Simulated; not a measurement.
**Pt: energies, forces and stress near the listed structure**

How do energy, forces, pressure and gap of Pt change under swapped elements, distortions that keep the symmetry? Each case is one self-consistent run.

The COD entry's cell or inner coordinates are ideal or old and differ from later refinements, so a difference from it is no clean test against experiment.

Program: an electronic-structure code. Level of theory: DFT PBE, scalar-relativistic, plane waves, PAW. These are calculated values, not measurements.

1 further run of the same task is left out (set aside as unsound or not needed).

## 1. The starting structure

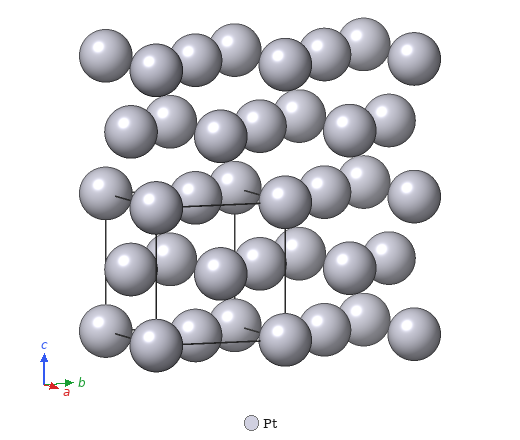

Start, viewed slightly off an axis; platinum light grey. 1×2×2 cells are drawn. Atoms on the faces are drawn again on the opposite ones. The cell drawn here is the conventional one.

Coordinates:

```
CELL_PARAMETERS angstrom
0.00000 1.95790 1.95790
1.95790 0.00000 1.95790
1.95790 1.95790 0.00000
ATOMIC_POSITIONS crystal
Pt 0.00000 0.00000 0.00000
```

The structure comes from the Crystallography Open Database.

## 2. A change within the space group

The change: strain xx, yy, zz, yz, xz, xy = -3.6, -3.6, -3.6, +0.0, +0.0, +0.0 %.

input.yaml

```yaml
crystal:
  lattice:
    - [0.0, 1.887670127, 1.887670127]
    - [1.887670127, 0.0, 1.887670127]
    - [1.887670127, 1.887670127, 0.0]
  atoms:
    - { symbol: Pt, position: [0.0, 0.0, 0.0] }
basis:
  ecutwfc: 420
kpoints:
  mp_grid: { grid: [18, 18, 18] }
hamiltonian:
  xc: pbe
scf:
  occupations: { method: gaussian, width: 0.1 }
output:
  forces: true
  stress: true
  eigenvalues: true
  populations: true
```

Run with:

```bash
$ dft run input.yaml --threads 1 --pin off --max-ram 1331MiB --backend cpu --events-out ev --progress --plain --runs-dir out
```

Log (excerpt; [...] marks lines left out):

```text
Warning: RAYON_NUM_THREADS=1 ignored (pool sized by the plan → 1); use --threads N
[...]
Pseudopotentials: kind: paw
Pseudopotential: Pt, paw, valence charge 18, recommended cutoff 420 eV (normal), Pt.paw
Functional definition: PBE
[...]
Crystal: 1 atoms, lattice volume = 13.453 Å³
Basis set: ecut = 420 eV, 259 PW (Γ), exchange–correlation on 36×36×36 points (8 copies of the dense FFT grid, shifted against one another)
Bands: 13, of which v1, the nominal top of the filled ones, is band 9 counted from 1 (8 counted from 0)
Symmetry: 48 space group operations
Space group: Fm-3m (ITA 225), of the structure as read, at distance tolerance 2.4e-5 Å
k-points: 195 of 5832
[...]
SCF iter   1: F=—  HF=-12522.688304 eV  |F-HF|=—  |Δ(HF+E_count)|=         —  Δρ=2.88e-3  dr2=1.66e-4  ethr=1.77e-3  ⟨swp⟩=5.0  Hψ=14086  notcnv=0
[...]
SCF iter   6: F=-12522.688543 eV  HF=-12522.688543 eV  |F-HF|=6.75e-10  |Δ(HF+E_count)|=   2.14e-8  Δρ=3.29e-6  dr2=1.12e-9  ethr=3.90e-10  ⟨swp⟩=2.4  Hψ=8454  notcnv=0
[...]
SCF converged after 6 iterations
Free energy (F): -12522.688543 eV
[...]
E sigma→0 (E₀):  -12522.684181 eV
Entropy (-TS):   -0.008725 eV (-8.725 meV/atom)
Fermi energy:    27.179661 eV
[...]
--- Forces (eV/Å), atoms counted from 1 ---
  atom   1  Pt     0.00000000     0.00000000     0.00000000
[...]
--- Stress (GPa, compression-positive) ---
       56.204363       0.000000      -0.000000
        0.000000      56.204363       0.000000
        0.000000      -0.000000      56.204363
  P = ⅓ Tr σ = 56.2044 GPa (562.044 kbar)
--- Band table (eV; the first three rows and the last of 195) ---
  k-point 0: bands = ["-71.7949", "-25.7051", "-25.7051", "-25.7051", "15.6018", "22.5976", "22.5976", "22.5976", "25.2011", "25.2011", "41.4028", "46.9890", "46.9890"]
[...]
--- Löwdin populations: 1 site ---
  site symbol       q [e]
     0     Pt     17.8426
  spilling = 0.008745 (of n_electrons = 18.000000)
```

Wall time 6.1 s (1 thread of an x86-64 CPU, shared host); peak memory 0.32 GiB.

By site:

| atom | Löwdin electrons |
| --- | --- |
| Pt1 | 17.84 |

The Löwdin counts miss 0.16 of the 18 electrons, which the atomic orbitals do not span, so they are no charges.

## 3. Variant: hubbard.sites [{species: Pt, l: d, u_eff: 4.0}], hubbard.double_counting fll

Edit input.yaml of step 2 so:

```diff
@@ -13,2 +13,3 @@
   xc: pbe
+  hubbard: { sites: [{ species: Pt, l: d, u_eff: 4.0 }], double_counting: fll }
 scf:
@@ -17,4 +18,3 @@
   forces: true
+  eigenvalues: true
   stress: true
-  eigenvalues: true
-  populations: true
```

Run with:

```bash
$ dft run input.yaml --threads 1 --pin off --max-ram 1331MiB --backend cpu --events-out ev --progress --plain --runs-dir out
```

Log (excerpt; [...] marks lines left out):

```text
Warning: RAYON_NUM_THREADS=1 ignored (pool sized by the plan → 1); use --threads N
Pt: projections on atomic orbitals take those of the free atom [Kr 4d10 4f14] 5s2 5p6 5d9 6s1, of charge +0.00 (hamiltonian.pseudopotentials.projection_atoms); the dataset's partial waves leave at most 9.1e-5 of an orbital's norm unspanned inside its sphere
[...]
Pseudopotentials: kind: paw
Pseudopotential: Pt, paw, valence charge 18, recommended cutoff 420 eV (normal), Pt.paw
Functional definition: PBE
[...]
Crystal: 1 atoms, lattice volume = 13.453 Å³
Basis set: ecut = 420 eV, 259 PW (Γ), exchange–correlation on 36×36×36 points (8 copies of the dense FFT grid, shifted against one another)
Bands: 13, of which v1, the nominal top of the filled ones, is band 9 counted from 1 (8 counted from 0)
Symmetry: 48 space group operations
Space group: Fm-3m (ITA 225), of the structure as read, at distance tolerance 2.4e-5 Å
k-points: 195 of 5832
[...]
SCF iter   1: F=—  HF=-12521.019685 eV  |F-HF|=—  |Δ(HF+E_count)|=         —  Δρ=6.67e-2  dr2=4.90e-1  ethr=2.70e-3  ⟨swp⟩=1.0  Hψ=17568  notcnv=0
[...]
SCF iter   7: F=-12520.886808 eV  HF=-12520.886808 eV  |F-HF|=1.10e-9  |Δ(HF+E_count)|=   2.41e-7  Δρ=1.02e-5  dr2=3.92e-9  ethr=5.56e-10  ⟨swp⟩=5.0  Hψ=10834  notcnv=0
[...]
SCF converged after 7 iterations
Free energy (F): -12520.886808 eV
[...]
E sigma→0 (E₀):  -12520.883435 eV
Entropy (-TS):   -0.006746 eV (-6.746 meV/atom)
Fermi energy:    25.932623 eV
[...]
--- Forces (eV/Å), atoms counted from 1 ---
  atom   1  Pt    -0.00000000     0.00000000    -0.00000000
[...]
--- Stress (GPa, compression-positive) ---
       56.555380      -0.000000       0.000000
       -0.000000      56.555380      -0.000000
       -0.000000       0.000000      56.555380
  P = ⅓ Tr σ = 56.5554 GPa (565.554 kbar)
--- Band table (eV; the first three rows and the last of 195) ---
  k-point 0: bands = ["-71.3755", "-25.3303", "-25.3303", "-25.3303", "15.6202", "21.2979", "21.2979", "21.2979", "23.6438", "23.6438", "41.3997", "46.9934", "46.9934"]
[...]
Occupation matrices written to <dir>
```

It took 12 s on 1 thread of an x86-64 CPU, shared host; peak memory 0.32 GiB.

| run | ending | energy change | pressure (GPa) | gap (eV) | force (eV/Å) | cycles | time |
| --- | --- | --- | --- | --- | --- | --- | --- |
| step 2 | converged | 0 | 56.2 | 0.00 | 0.00 | 6 | 6.1 s |
| variant | converged | +1.80 eV/atom (U changed: no physical gain or loss) | 56.6 | 0.00 | 0.00 | 7 | 12 s |

Changing the Hubbard U moves the energy by +1.80 eV/atom, and the pressure goes from 56.2 to 56.6 GPa. The U term adds an energy of its own, so the shift says nothing about which run is better. Cost: 7 SCF cycles against 6, 12 s against 6.1 s.

## 4. One element swapped, cell strained: Pt → Ir, first probe

What differs from the listed cell: Ir takes all sites of Pt, and lengths are scaled by 1.022 as a first guess of the size; strain xx, yy, zz, yz, xz, xy = -1.8, -1.8, -1.8, +0.0, +0.0, +0.0 %.

input.yaml

```yaml
crystal:
  lattice:
    - [0.0, 1.964909282, 1.964909282]
    - [1.964909282, 0.0, 1.964909282]
    - [1.964909282, 1.964909282, 0.0]
  atoms:
    - { symbol: Ir, position: [0.0, 0.0, 0.0] }
basis:
  ecutwfc: 420
kpoints:
  mp_grid: { grid: [8, 8, 8] }
hamiltonian:
  xc: pbe
scf:
  occupations: { method: gaussian, width: 0.1 }
output:
  forces: true
  stress: true
  eigenvalues: true
```

Run with:

```bash
$ dft run input.yaml --threads 1 --pin off --max-ram 1331MiB --backend cpu --events-out ev --progress --plain --runs-dir out
```

Log (excerpt; [...] marks lines left out):

```text
Warning: RAYON_NUM_THREADS=1 ignored (pool sized by the plan → 1); use --threads N
[...]
Pseudopotentials: kind: paw
Pseudopotential: Ir, paw, valence charge 17, recommended cutoff 420 eV (normal), Ir.paw
Functional definition: PBE
[...]
Crystal: 1 atoms, lattice volume = 15.173 Å³
Basis set: ecut = 420 eV, 307 PW (Γ), exchange–correlation on 40×40×40 points (8 copies of the dense FFT grid, shifted against one another)
Bands: 13, of which v1, the nominal top of the filled ones, is band 9 counted from 1 (8 counted from 0)
Symmetry: 48 space group operations
Space group: Fm-3m (ITA 225), of the structure as read, at distance tolerance 2.5e-5 Å
k-points: 29 of 512
[...]
SCF iter   1: F=—  HF=-11935.214241 eV  |F-HF|=—  |Δ(HF+E_count)|=         —  Δρ=8.16e-3  dr2=1.78e-3  ethr=1.77e-3  ⟨swp⟩=5.0  Hψ=1899  notcnv=0
[...]
SCF iter   6: F=-11935.214814 eV  HF=-11935.214814 eV  |F-HF|=6.71e-10  |Δ(HF+E_count)|=   2.91e-8  Δρ=3.73e-6  dr2=1.35e-9  ethr=1.56e-10  ⟨swp⟩=2.6  Hψ=1275  notcnv=0
[...]
SCF converged after 6 iterations
Free energy (F): -11935.214814 eV
[...]
E sigma→0 (E₀):  -11935.210065 eV
Entropy (-TS):   -0.009498 eV (-9.498 meV/atom)
Fermi energy:    23.680908 eV
[...]
--- Forces (eV/Å), atoms counted from 1 ---
  atom   1  Ir    -0.00000000     0.00000000     0.00000000
[...]
--- Stress (GPa, compression-positive) ---
      -12.905870      -0.000000      -0.000000
       -0.000000     -12.905870       0.000000
       -0.000000       0.000000     -12.905870
  P = ⅓ Tr σ = -12.9059 GPa (-129.059 kbar)
--- Band table (eV; the first three rows and the last of 29) ---
  k-point 0: bands = ["-69.0326", "-25.5795", "-25.5795", "-25.5795", "13.2371", "20.1396", "20.1396", "20.1396", "22.5597", "22.5597", "37.4051", "42.5525", "42.5525"]
[...]
```

Wall time 1.5 s (1 thread of an x86-64 CPU, shared host); peak memory 0.28 GiB.

## 5. One element swapped, cell strained: Pt → Ir

Edit input.yaml of step 4 so:

```diff
@@ -10,3 +10,3 @@
 kpoints:
-  mp_grid: { grid: [8, 8, 8] }
+  mp_grid: { grid: [18, 18, 18] }
 hamiltonian:
```

Run with:

```bash
$ dft run input.yaml --threads 1 --pin off --max-ram 1331MiB --backend cpu --events-out ev --progress --plain --runs-dir out
```

Log (excerpt; [...] marks lines left out):

```text
Warning: RAYON_NUM_THREADS=1 ignored (pool sized by the plan → 1); use --threads N
[...]
Pseudopotentials: kind: paw
Pseudopotential: Ir, paw, valence charge 17, recommended cutoff 420 eV (normal), Ir.paw
Functional definition: PBE
[...]
Crystal: 1 atoms, lattice volume = 15.173 Å³
Basis set: ecut = 420 eV, 307 PW (Γ), exchange–correlation on 40×40×40 points (8 copies of the dense FFT grid, shifted against one another)
Bands: 13, of which v1, the nominal top of the filled ones, is band 9 counted from 1 (8 counted from 0)
Symmetry: 48 space group operations
Space group: Fm-3m (ITA 225), of the structure as read, at distance tolerance 2.5e-5 Å
k-points: 195 of 5832
[...]
SCF iter   1: F=—  HF=-11935.281221 eV  |F-HF|=—  |Δ(HF+E_count)|=         —  Δρ=4.03e-3  dr2=3.69e-4  ethr=1.77e-3  ⟨swp⟩=5.0  Hψ=12679  notcnv=0
[...]
SCF iter   6: F=-11935.282218 eV  HF=-11935.282218 eV  |F-HF|=6.48e-10  |Δ(HF+E_count)|=   7.95e-9  Δρ=3.51e-6  dr2=1.20e-9  ethr=5.41e-10  ⟨swp⟩=3.1  Hψ=9162  notcnv=0
[...]
SCF converged after 6 iterations
Free energy (F): -11935.282218 eV
[...]
E sigma→0 (E₀):  -11935.279319 eV
Entropy (-TS):   -0.005798 eV (-5.798 meV/atom)
Fermi energy:    23.661401 eV
[...]
--- Forces (eV/Å), atoms counted from 1 ---
  atom   1  Ir    -0.00000000     0.00000000     0.00000000
[...]
--- Stress (GPa, compression-positive) ---
      -14.110266      -0.000000      -0.000000
        0.000000     -14.110266       0.000000
        0.000000      -0.000000     -14.110266
  P = ⅓ Tr σ = -14.1103 GPa (-141.103 kbar)
--- Band table (eV; the first three rows and the last of 195) ---
  k-point 0: bands = ["-69.0416", "-25.5870", "-25.5870", "-25.5870", "13.2372", "20.1402", "20.1402", "20.1402", "22.5504", "22.5504", "37.4189", "42.5460", "42.5460"]
[...]
```

It took 4.6 s on 1 thread of an x86-64 CPU, shared host; peak memory 0.32 GiB.

(Part 1 of 2 ends here.)
